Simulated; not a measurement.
# Run report: BH₃O₂, geometry relaxation

BH₃O₂, computed with RKS PBE0-D4/def2-TZVP.

Figures and captions count atoms from 1; the log counts them from 0 in places.

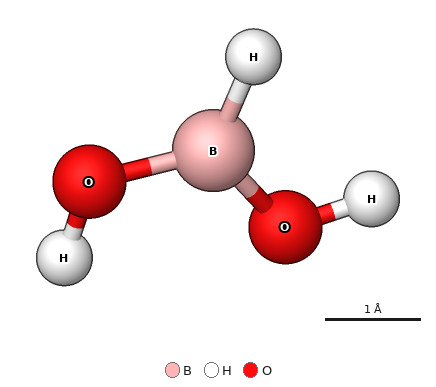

**Figure 1.** The input geometry (ball-and-stick view, seen at a tilt). Bond lengths as drawn: B–H 1.20 Å, B–O 1.36 Å and H–O 0.96 Å.

Input file:
```yaml
crystal:
  periodic: [false, false, false]
  atoms:
    - {symbol: B, position_ang: [-1.169507, -1.341679, 0.642162]}
    - {symbol: H, position_ang: [-0.171748, -1.465546, 1.289500]}
    - {symbol: O, position_ang: [-2.293891, -2.070806, 0.861820]}
    - {symbol: O, position_ang: [-1.173829, -0.421510, -0.359889]}
    - {symbol: H, position_ang: [-2.210796, -2.696528, 1.583349]}
    - {symbol: H, position_ang: [-2.009576, -0.389467, -0.837151]}
basis:
  gaussian: {orbitals: def2-TZVP}
hamiltonian: {xc: pbe0, dispersion: d4}
relax: {f_tol: 0.005, max_steps: 200}
```

Command:
```bash
dft run in.yaml --threads 8 --pin off --events-out ev --progress --plain --max-ram 19148MiB
```

Log:
```
Functional definition: PBE0
  name "PBE0"
  cite "Adamo & Barone, J. Chem. Phys. 110, 6158 (1999) doi:10.1063/1.478522"
  cite "Perdew, Burke & Ernzerhof, Phys. Rev. Lett. 77, 3865 (1996) doi:10.1103/PhysRevLett.77.3865"
  parent pbe
  parameter a = 0.25
  parameter kappa = 0.804
  parameter beta = 0.06672455060314922
  exchange = (1 - a)*pbe_x(kappa = kappa, mu = beta*pi^2/3) + a*exact_x
  correlation = pbe_c(beta = beta)
603 factors; their error is unknown
mean field evaluation 1: about -4812.2488 eV, gradient 6.4e1 eV
mean field evaluation 2: about -4804.9271 eV, gradient 9.1e1 eV
mean field evaluation 4: about -4818.6430 eV, gradient 1.8e0 eV
mean field evaluation 8: about -4818.6505 eV, gradient 2.0e-2 eV
mean field evaluation 16: about -4818.6581 eV, gradient 3.1e-5 eV
mean field -4818.65813047 eV, -177.0824200908 hartree, gradient 3.1e-5 eV, S^2 0.000000; 0 other end points of the search recorded, 0 dependent functions left out
the calculation of the forces begins
reference -4818.65815573 eV, -177.0824210192 hartree; 12, 12 occupied and 99, 99 virtual orbitals, 603 factors
relax step   1: F+E_penalty+E_count = -4818.70290919 eV  Δ(F+E_penalty+E_count) = +0.000e0 eV  max|allowed force component| = 3.423e-1 eV/Å  Δτ_max = 0.0000 Å  (25 SCF iters, accepted)
these checks for a lower state are left out or cut short: starts, cluster_reference, orbital_swaps, neighbouring_geometries, increment
603 factors; their error is unknown
mean field -4818.66017513 eV, -177.0824952309 hartree, gradient 1.7e-5 eV, S^2 0.000000; 0 other end points of the search recorded, 0 dependent functions left out
the calculation of the forces begins
reference -4818.66020036 eV, -177.0824961582 hartree; 12, 12 occupied and 99, 99 virtual orbitals, 603 factors
relax step   2: F+E_penalty+E_count = -4818.70495196 eV  Δ(F+E_penalty+E_count) = -2.043e-3 eV  max|allowed force component| = 1.781e-1 eV/Å  Δτ_max = 0.0049 Å  (30 SCF iters, accepted)
these checks for a lower state are left out or cut short: starts, cluster_reference, orbital_swaps, neighbouring_geometries, increment
603 factors; their error is unknown
mean field -4818.66040285 eV, -177.0825035993 hartree, gradient 1.6e-5 eV, S^2 0.000000; 0 other end points of the search recorded, 0 dependent functions left out
the calculation of the forces begins
reference -4818.66042805 eV, -177.0825045253 hartree; 12, 12 occupied and 99, 99 virtual orbitals, 603 factors
relax step   3: F+E_penalty+E_count = -4818.70518272 eV  Δ(F+E_penalty+E_count) = -2.308e-4 eV  max|allowed force component| = 1.128e-1 eV/Å  Δτ_max = 0.0098 Å  (30 SCF iters, accepted)
these checks for a lower state are left out or cut short: starts, cluster_reference, orbital_swaps, neighbouring_geometries, increment
603 factors; their error is unknown
mean field evaluation 32: about -4818.6521 eV, gradient 6.2e-4 eV
mean field -4818.66086405 eV, -177.0825205483 hartree, gradient 1.7e-5 eV, S^2 0.000000; 0 other end points of the search recorded, 0 dependent functions left out
the calculation of the forces begins
reference -4818.66088925 eV, -177.0825214744 hartree; 12, 12 occupied and 99, 99 virtual orbitals, 603 factors
relax step   4: F+E_penalty+E_count = -4818.70565004 eV  Δ(F+E_penalty+E_count) = -4.673e-4 eV  max|allowed force component| = 1.308e-2 eV/Å  Δτ_max = 0.0063 Å  (30 SCF iters, accepted)
these checks for a lower state are left out or cut short: starts, cluster_reference, orbital_swaps, neighbouring_geometries, increment
603 factors; their error is unknown
mean field -4818.66087296 eV, -177.0825208755 hartree, gradient 1.7e-5 eV, S^2 0.000000; 0 other end points of the search recorded, 0 dependent functions left out
the calculation of the forces begins
reference -4818.66089816 eV, -177.0825218016 hartree; 12, 12 occupied and 99, 99 virtual orbitals, 603 factors
relax step   5: F+E_penalty+E_count = -4818.70565783 eV  Δ(F+E_penalty+E_count) = -7.793e-6 eV  max|allowed force component| = 1.490e-3 eV/Å  Δτ_max = 0.0009 Å  (31 SCF iters, accepted)
603 factors; their error is unknown
mean field evaluation 64: about -4818.6609 eV, gradient 4.6e-3 eV
```

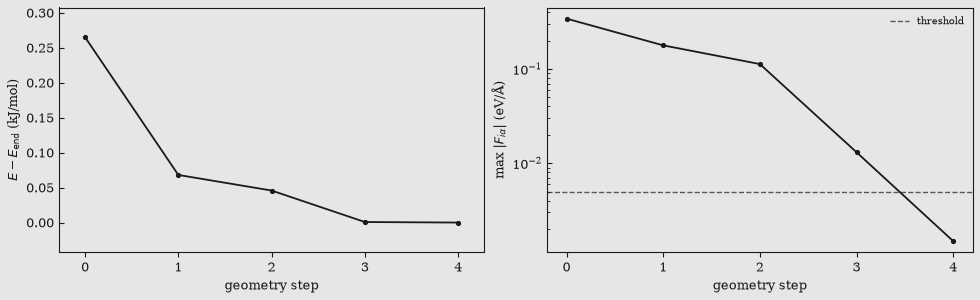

**Figure 2.** Progress of the relaxation, step by step (the first geometry is step 0 here and step 1 in the log). The energy falls by 0.27 kJ/mol in 4 geometry steps. Largest force component: 0.34 eV/Å at the start, 0.0015 eV/Å at the end. The largest moves after the best rigid fit, 0.009 Å, are those of B1 and H5. Largest moves by element: B 0.009 Å, H 0.009 Å, O 0.006 Å. Among the contacts that change: B1–O4 1.360 → 1.353 Å, B1–O3 1.358 → 1.364 Å. (Atoms are counted from 1 in the order of the input.)

```
mean field -4818.66087296 eV, -177.0825208755 hartree, gradient 1.7e-5 eV, S^2 0.000000; 1 other end points of the search recorded, 0 dependent functions left out
the calculation of the forces begins
reference -4818.66089816 eV, -177.0825218016 hartree; 12, 12 occupied and 99, 99 virtual orbitals, 603 factors
Total energy: -4818.70568303 eV, -177.0841676154 hartree
Atom 0 at    -1.172590    -1.336953     0.635141 Å, force     0.001490     0.000021     0.000661 eV/Å
Atom 1 at    -0.179102    -1.468611     1.291474 Å, force    -0.000889     0.000031    -0.000458 eV/Å
Atom 2 at    -2.297127    -2.074354     0.860626 Å, force    -0.000414    -0.000698     0.000617 eV/Å
Atom 3 at    -1.168702    -0.422176    -0.362239 Å, force     0.000398     0.000499    -0.000315 eV/Å
Atom 4 at    -2.202983    -2.693737     1.585891 Å, force    -0.000189     0.000140    -0.000282 eV/Å
Atom 5 at    -2.008844    -0.389705    -0.831103 Å, force    -0.000395     0.000006    -0.000223 eV/Å
Dipole moment:    -0.189676    -0.222185     0.144904 e Å
```

Trajectory as extended XYZ (Å, eV, eV/Å), 5 frames, from step=1 to step=5:
```
6
Properties=species:S:1:pos:R:3:forces:R:3 step=1 energy=-4818.70291
B    -1.1695   -1.3417    0.6422    0.0132   0.3423  -0.3397
H    -0.1717   -1.4655    1.2895    0.0164  -0.0275   0.0373
O    -2.2939   -2.0708    0.8618   -0.1306  -0.1648   0.0981
O    -1.1738   -0.4215   -0.3599    0.0849  -0.1227   0.1482
H    -2.2108   -2.6965    1.5833    0.0030   0.0085  -0.0071
H    -2.0096   -0.3895   -0.8372    0.0130  -0.0359   0.0632
6
Properties=species:S:1:pos:R:3:forces:R:3 step=2 energy=-4818.70495
B    -1.1719   -1.3381    0.6398    0.0291   0.1348  -0.1781
H    -0.1745   -1.4655    1.2891    0.0002  -0.0121   0.0298
O    -2.2950   -2.0739    0.8616   -0.0744  -0.0643   0.0443
O    -1.1705   -0.4233   -0.3621    0.0429  -0.0467   0.0876
H    -2.2088   -2.6966    1.5851    0.0122   0.0095  -0.0024
H    -2.0087   -0.3881   -0.8338   -0.0100  -0.0212   0.0188
6
Properties=species:S:1:pos:R:3:forces:R:3 step=3 energy=-4818.70518
B    -1.1707   -1.3412    0.6306   -0.0187   0.0283   0.1128
H    -0.1792   -1.4643    1.2921    0.0043  -0.0309  -0.0227
O    -2.2968   -2.0748    0.8623    0.0036  -0.0032  -0.0428
O    -1.1682   -0.4230   -0.3623    0.0098   0.0020  -0.0386
H    -2.2057   -2.6951    1.5870    0.0165   0.0053   0.0028
H    -2.0087   -0.3871   -0.8298   -0.0155  -0.0015  -0.0114
6
Properties=species:S:1:pos:R:3:forces:R:3 step=4 energy=-4818.70565
B    -1.1723   -1.3371    0.6350   -0.0041   0.0019  -0.0027
H    -0.1787   -1.4687    1.2917   -0.0075   0.0002  -0.0038
O    -2.2972   -2.0748    0.8598    0.0131   0.0055   0.0034
O    -1.1687   -0.4219   -0.3622   -0.0023  -0.0077   0.0056
H    -2.2032   -2.6931    1.5861   -0.0017  -0.0012  -0.0023
H    -2.0092   -0.3900   -0.8306    0.0026   0.0014  -0.0002
6
Properties=species:S:1:pos:R:3:forces:R:3 step=5 energy=-4818.70566
B    -1.1726   -1.3370    0.6351    0.0015   0.0000   0.0007
H    -0.1791   -1.4686    1.2915   -0.0009   0.0000  -0.0005
O    -2.2971   -2.0744    0.8606   -0.0004  -0.0007   0.0006
O    -1.1687   -0.4222   -0.3622    0.0004   0.0005  -0.0003
H    -2.2030   -2.6937    1.5859   -0.0002   0.0001  -0.0003
H    -2.0088   -0.3897   -0.8311   -0.0004   0.0000  -0.0002
```

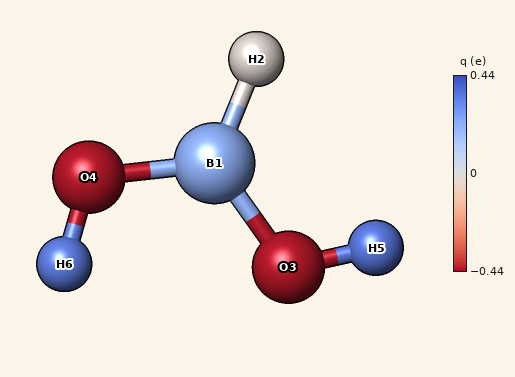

**Figure 3.** Mulliken charges, as the colour of each atom (ball-and-stick view, seen on its broad side; atoms are numbered from 1 in the order of the input; Mulliken charges depend strongly on the basis). By element: B +0.20, H −0.02 to +0.34 and O −0.42 e.

Key numbers:

- outcome: converged
- total energy: −4818.7057 eV
- mean-field energy: −4818.6609 eV
- dispersion energy: −0.0448 eV
- SCF solution under orbital rotations: stable
- largest force (length of the vector) at the end: 0.002 eV/Å
- dipole moment: 1.57 D
- hardware: 8 threads of Intel Xeon @ 2.50GHz, 31 GiB of memory available, shared host
- wall time: 3.8 s (CPU time 21 s)
- peak memory: 0.53 GiB
